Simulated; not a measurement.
# CH₅FMoO₄: a spread of methods and bases, part 2 of 2

Gaussian basis; the settings change from run to run.

**7. PBE0/def2-TZVPD**

This run has multiplicity 3.

Contents of in.yaml:

```yaml
crystal:
  periodic: [false, false, false]
  atoms:
    - {symbol: C, position_ang: [0.733554, -0.897436, 1.782098]}
    - {symbol: O, position_ang: [0.683181, 0.226438, 0.951504]}
    - {symbol: Mo, position_ang: [0.084866, 0.631462, -0.738894]}
    - {symbol: O, position_ang: [1.274476, 1.574272, -1.405556]}
    - {symbol: O, position_ang: [-1.163498, 0.196232, -2.112457]}
    - {symbol: O, position_ang: [-1.250099, 1.820449, -0.202612]}
    - {symbol: F, position_ang: [0.601176, -1.157948, -1.128928]}
    - {symbol: H, position_ang: [0.899673, -1.789320, 1.168303]}
    - {symbol: H, position_ang: [1.558293, -0.777861, 2.487246]}
    - {symbol: H, position_ang: [-0.205017, -1.006104, 2.333576]}
    - {symbol: H, position_ang: [-1.001524, -0.653703, -2.532746]}
    - {symbol: H, position_ang: [-2.138181, 1.778320, -0.567433]}
basis:
  gaussian: {orbitals: def2-TZVPD}
magnetization: {spin_polarized: true, initial_magnetization: 2}
hamiltonian: {xc: {name: PBE0}}
```

The run is started by

```
> dft run in.yaml --threads 4 --pin off --events-out ev --progress --plain --max-ram 11315MiB
```

Output (excerpt; [...] marks lines left out):

```text
Functional definition: PBE0
  name "PBE0"
  cite "Adamo & Barone, J. Chem. Phys. 110, 6158 (1999) doi:10.1063/1.478522"
  cite "Perdew, Burke & Ernzerhof, Phys. Rev. Lett. 77, 3865 (1996) doi:10.1103/PhysRevLett.77.3865"
  parent pbe
[...]
1740 factors; their error is unknown
[...]
mean field -13873.21420687 eV, -509.8312185000 hartree, gradient 4.0e-6 eV, S^2 2.012380; 8 other end points of the search recorded, 0 dependent functions left out
reference -13873.21426122 eV, -509.8312204973 hartree; 34, 32 occupied and 288, 290 virtual orbitals, 1740 factors
Total energy: -13873.21426122 eV, -509.8312204973 hartree
```

Wall time 71 s (4 threads of Oxide Virtual Turin-like, shared host); peak memory 2.1 GiB.

⟨S²⟩ 2.012.

**8. MP2/def2-TZVPP**

Set apart from the defaults: charge -1, multiplicity 2, a grid of angular degree 47.

in.yaml: that of step 7 with these lines changed.

```diff
@@ -16,4 +16,7 @@
 basis:
-  gaussian: {orbitals: def2-TZVPD}
-magnetization: {spin_polarized: true, initial_magnetization: 2}
-hamiltonian: {xc: {name: PBE0}}
+  gaussian: {orbitals: def2-TZVPP, final_grid: {core_spheres: 20, valence_spheres: 16, degree: 47}}
+total_charge: -1
+magnetization: {spin_polarized: true, initial_magnetization: 1}
+hamiltonian: {xc: {name: HF}}
+correlation: {method: mp2}
+output: {forces: true}
```

Same command.

Output (excerpt; [...] marks lines left out):

```text
Functional definition: HF
  name "HF"
  cite "Fock, Z. Phys. 61, 126 (1930) doi:10.1007/BF01340294"
  parent pbe
[...]
2004 factors; integrals over basis functions are off by at most 1.2e-3 eV
[...]
mean field -13811.74138793 eV, -507.5721340720 hartree, gradient 3.6e-6 eV, S^2 0.763477; 2 other end points of the search recorded, 0 dependent functions left out
6 core orbitals not correlated: weight in the atoms' cores, before any rotation towards them, 1.000 or more for the frozen orbitals, at most 0.000 for the correlated occupied ones
reference -13811.74138793 eV, -507.5721340720 hartree; 28, 27 occupied and 278, 279 virtual orbitals, 2004 factors
second order -53.17212251 eV of doubles, -0.00000000 eV of singles
[...]
Total energy: -13864.91351044 eV, -509.5261735329 hartree
Atom 0 at     0.733554    -0.897436     1.782098 Å, force     0.082667     0.340833    -0.860056 eV/Å
[...]
Atom 2 at     0.084866     0.631462    -0.738894 Å, force     0.350857    -0.902990    -2.978838 eV/Å
Atom 3 at     1.274476     1.574272    -1.405556 Å, force     1.686917     1.550619    -0.916790 eV/Å
Atom 4 at    -1.163498     0.196232    -2.112457 Å, force    -2.014287    -0.054795    -1.290950 eV/Å
Atom 5 at    -1.250099     1.820449    -0.202612 Å, force    -1.981976     1.775744     1.836160 eV/Å
Atom 6 at     0.601176    -1.157948    -1.128928 Å, force     0.653667    -1.942403     0.035148 eV/Å
Atom 7 at     0.899673    -1.789320     1.168303 Å, force    -0.003226    -0.128237     0.218028 eV/Å
Atom 8 at     1.558293    -0.777861     2.487246 Å, force    -0.007388    -0.129365     0.129697 eV/Å
Atom 9 at    -0.205017    -1.006104     2.333576 Å, force     0.033443    -0.101893     0.132067 eV/Å
Atom 10 at    -1.001524    -0.653703    -2.532746 Å, force     0.342554     0.092418     0.214984 eV/Å
Atom 11 at    -2.138181     1.778320    -0.567433 Å, force     0.328745    -0.143644    -0.436156 eV/Å
Dipole moment:    -0.176105    -0.371072     0.254998 e Å
```

Run time: 83 s. Hardware: 4 threads of Oxide Virtual Turin-like, shared host; peak memory 1.6 GiB.

Largest force 3.968 eV/Å, ⟨S²⟩ 0.763.

**9. SPW92/def2-TZVP**

Options: coordinates scaled by 1.05.

Contents of in.yaml:

```yaml
crystal:
  periodic: [false, false, false]
  atoms:
    - {symbol: C, position_ang: [0.770231, -0.942308, 1.871203]}
    - {symbol: O, position_ang: [0.717340, 0.237759, 0.999079]}
    - {symbol: Mo, position_ang: [0.089109, 0.663035, -0.775839]}
    - {symbol: O, position_ang: [1.338200, 1.652986, -1.475834]}
    - {symbol: O, position_ang: [-1.221673, 0.206043, -2.218080]}
    - {symbol: O, position_ang: [-1.312604, 1.911471, -0.212743]}
    - {symbol: F, position_ang: [0.631235, -1.215846, -1.185375]}
    - {symbol: H, position_ang: [0.944657, -1.878786, 1.226718]}
    - {symbol: H, position_ang: [1.636207, -0.816754, 2.611608]}
    - {symbol: H, position_ang: [-0.215268, -1.056409, 2.450255]}
    - {symbol: H, position_ang: [-1.051600, -0.686389, -2.659383]}
    - {symbol: H, position_ang: [-2.245090, 1.867236, -0.595805]}
basis:
  gaussian: {orbitals: def2-TZVP}
hamiltonian: {xc: {name: SPW92}}
output: {forces: true}
```

The command is unchanged.

Output (excerpt; [...] marks lines left out):

```text
Functional definition: SPW92
  name "SPW92"
  cite "Dirac, Proc. Camb. Phil. Soc. 26, 376 (1930) doi:10.1017/S0305004100016108"
  cite "Slater, Phys. Rev. 81, 385 (1951) doi:10.1103/PhysRev.81.385"
  cite "Perdew & Wang, Phys. Rev. B 45, 13244 (1992) doi:10.1103/PhysRevB.45.13244"
[...]
1468 factors; their error is unknown
[...]
mean field -13801.16350332 eV, -507.1834039823 hartree, gradient 6.3e-5 eV, S^2 0.000000; 0 other end points of the search recorded, 0 dependent functions left out
[...]
reference -13801.16356784 eV, -507.1834063534 hartree; 33, 33 occupied and 223, 223 virtual orbitals, 1468 factors
Total energy: -13801.16356784 eV, -507.1834063534 hartree
Atom 0 at     0.770231    -0.942308     1.871203 Å, force    -0.087114     0.595140    -0.570016 eV/Å
Atom 1 at     0.717340     0.237759     0.999079 Å, force    -0.569328    -1.187593    -0.751912 eV/Å
Atom 2 at     0.089109     0.663035    -0.775839 Å, force     0.425942     0.130162    -0.514705 eV/Å
Atom 3 at     1.338200     1.652986    -1.475834 Å, force    -2.467360    -1.933335     1.417551 eV/Å
Atom 4 at    -1.221673     0.206043    -2.218080 Å, force     1.612863    -0.553337     1.013774 eV/Å
Atom 5 at    -1.312604     1.911471    -0.212743 Å, force     0.471734    -1.463184    -1.171204 eV/Å
Atom 6 at     0.631235    -1.215846    -1.185375 Å, force    -0.632670     2.005964     0.475338 eV/Å
Atom 7 at     0.944657    -1.878786     1.226718 Å, force    -0.208103     1.095481     0.526942 eV/Å
Atom 8 at     1.636207    -0.816754     2.611608 Å, force    -0.945676    -0.007242    -0.912123 eV/Å
Atom 9 at    -0.215268    -1.056409     2.450255 Å, force     1.061095     0.216583    -0.722310 eV/Å
Atom 10 at    -1.051600    -0.686389    -2.659383 Å, force    -0.051268     1.197584     0.767161 eV/Å
Atom 11 at    -2.245090     1.867236    -0.595805 Å, force     1.389887    -0.096221     0.441504 eV/Å
Dipole moment:    -0.410238    -0.462672     0.483249 e Å
```

Run time: 2.6 s. Hardware: 4 threads of Oxide Virtual Turin-like, shared host.

Largest force 3.440 eV/Å, dipole 3.77 D.

**10. wPBEh/x2c-TZVPPall**

Set apart from the defaults: high accuracy, the search for lower states set to full.

Contents of in.yaml:

```yaml
crystal:
  periodic: [false, false, false]
  atoms:
    - {symbol: C, position_ang: [0.733554, -0.897436, 1.782098]}
    - {symbol: O, position_ang: [0.683181, 0.226438, 0.951504]}
    - {symbol: Mo, position_ang: [0.084866, 0.631462, -0.738894]}
    - {symbol: O, position_ang: [1.274476, 1.574272, -1.405556]}
    - {symbol: O, position_ang: [-1.163498, 0.196232, -2.112457]}
    - {symbol: O, position_ang: [-1.250099, 1.820449, -0.202612]}
    - {symbol: F, position_ang: [0.601176, -1.157948, -1.128928]}
    - {symbol: H, position_ang: [0.899673, -1.789320, 1.168303]}
    - {symbol: H, position_ang: [1.558293, -0.777861, 2.487246]}
    - {symbol: H, position_ang: [-0.205017, -1.006104, 2.333576]}
    - {symbol: H, position_ang: [-1.001524, -0.653703, -2.532746]}
    - {symbol: H, position_ang: [-2.138181, 1.778320, -0.567433]}
basis:
  gaussian: {orbitals: x2c-TZVPPall}
hamiltonian: {xc: {name: wPBEh}}
accuracy: high
scf: {lower_state_search: full}
output: {forces: true}
```

The command is unchanged.

Output (excerpt; [...] marks lines left out):

```text
Functional definition: wPBEh
  name "wPBEh"
  cite "Heyd, Scuseria & Ernzerhof, J. Chem. Phys. 118, 8207 (2003) doi:10.1063/1.1564060"
  cite "Krukau, Vydrov, Izmaylov & Scuseria, J. Chem. Phys. 125, 224106 (2006) doi:10.1063/1.2404663"
  cite "Heyd & Scuseria, J. Chem. Phys. 120, 7274 (2004) doi:10.1063/1.1668634"
  cite "Ernzerhof & Perdew, J. Chem. Phys. 109, 3313 (1998) doi:10.1063/1.476928"
  cite "Perdew, Burke & Ernzerhof, Phys. Rev. Lett. 77, 3865 (1996) doi:10.1103/PhysRevLett.77.3865"
  parent pbe
[...]
5956 factors; integrals over basis functions are off by at most 4.9e-8 eV
136 factors; integrals over basis functions are off by at most 1.5e-9 eV
[...]
mean field -122186.43462490 eV, -4490.2686515252 hartree, gradient 6.2e-8 eV, S^2 0.000000; 3 other end points of the search recorded, 0 dependent functions left out
[...]
Atom 2 at     0.084866     0.631462    -0.738894 Å, force     0.121923     0.023666    -0.125807 eV/Å
Atom 3 at     1.274476     1.574272    -1.405556 Å, force    -0.026702    -0.009614     0.023820 eV/Å
Atom 4 at    -1.163498     0.196232    -2.112457 Å, force    -0.066450    -0.092576    -0.119313 eV/Å
Atom 5 at    -1.250099     1.820449    -0.202612 Å, force    -0.174234     0.084313     0.011191 eV/Å
Atom 6 at     0.601176    -1.157948    -1.128928 Å, force     0.019575    -0.059150    -0.006831 eV/Å
Atom 7 at     0.899673    -1.789320     1.168303 Å, force    -0.006370     0.027817     0.028294 eV/Å
Atom 8 at     1.558293    -0.777861     2.487246 Å, force    -0.028957    -0.009685    -0.020773 eV/Å
Atom 9 at    -0.205017    -1.006104     2.333576 Å, force     0.037196    -0.000990    -0.017306 eV/Å
Atom 10 at    -1.001524    -0.653703    -2.532746 Å, force    -0.003687     0.087276     0.056358 eV/Å
Atom 11 at    -2.138181     1.778320    -0.567433 Å, force     0.091004     0.000289     0.032371 eV/Å
Dipole moment:    -0.376759    -0.405965     0.433679 e Å
```

Run time: 94 s. Hardware: 4 threads of Oxide Virtual Turin-like, shared host; peak memory 4.1 GiB.

Largest force 0.194 eV/Å, dipole 3.38 D.

**11. The runs in one table**

```tsv
level	charge	multiplicity	geometry	functions	energy (eV)	time
PBEsol/def2-TZVPD	0	3	relaxed	322	-13833.130	52 s
B3LYP5/def2-mTZVP	0	1	shaken	182	-13881.829	9.5 s
BHLYP/def2-TZVPP	0	1	relaxed	312	-13880.354	23 s
PBE0-DH/def2-mTZVPP	0	1	relaxed	197	-13872.666	20 s
PBE/def2-SVP	0	1	shaken	140	-13863.676	1.9 s
PBE0/def2-TZVPD	0	3	relaxed	322	-13873.214	71 s
MP2/def2-TZVPP	-1	2	relaxed	312	-13864.914	83 s
SPW92/def2-TZVP	0	1	scaled	256	-13801.164	2.6 s
wPBEh/x2c-TZVPPall	0	1	relaxed	335	-122186.435	94 s
```

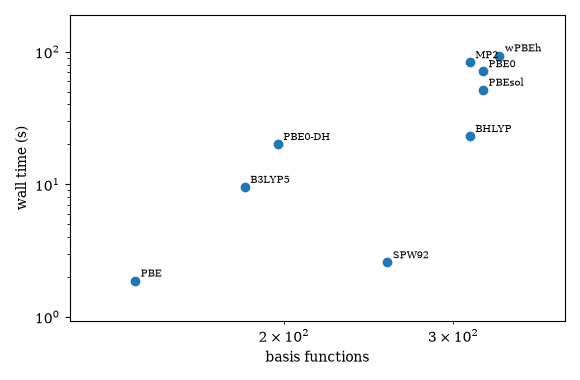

Wall time against the number of basis functions (shared host).

**12. Outcome**

The summary covers parts 1 to 2.

| quantity | value |
| --- | --- |
| runs | 9 |
| quickest | PBE/def2-SVP, 1.9 s |
| slowest | wPBEh/x2c-TZVPPall, 94 s |
| spread of total energies, same state and geometry | 108313.8 eV |

Run time spans a factor of 50, from PBE/def2-SVP to wPBEh/x2c-TZVPPall. The jobs differ in tasks and options as well as level. Total energies at one charge and spin differ by 108314 eV between levels, so only differences within one level mean anything. Some of these runs are scalar-relativistic and others not, which shifts the totals of all-electron atoms past neon by several eV an atom and more; core potentials, where a basis has them, take the core out of the total altogether. At the PBE0-D4/def2-TZVP geometry and in the same state, the sound runs without point charges leave forces up to 0.19 eV/Å (wPBEh/x2c-TZVPPall), against 6.0 eV/Å where the atoms were moved.
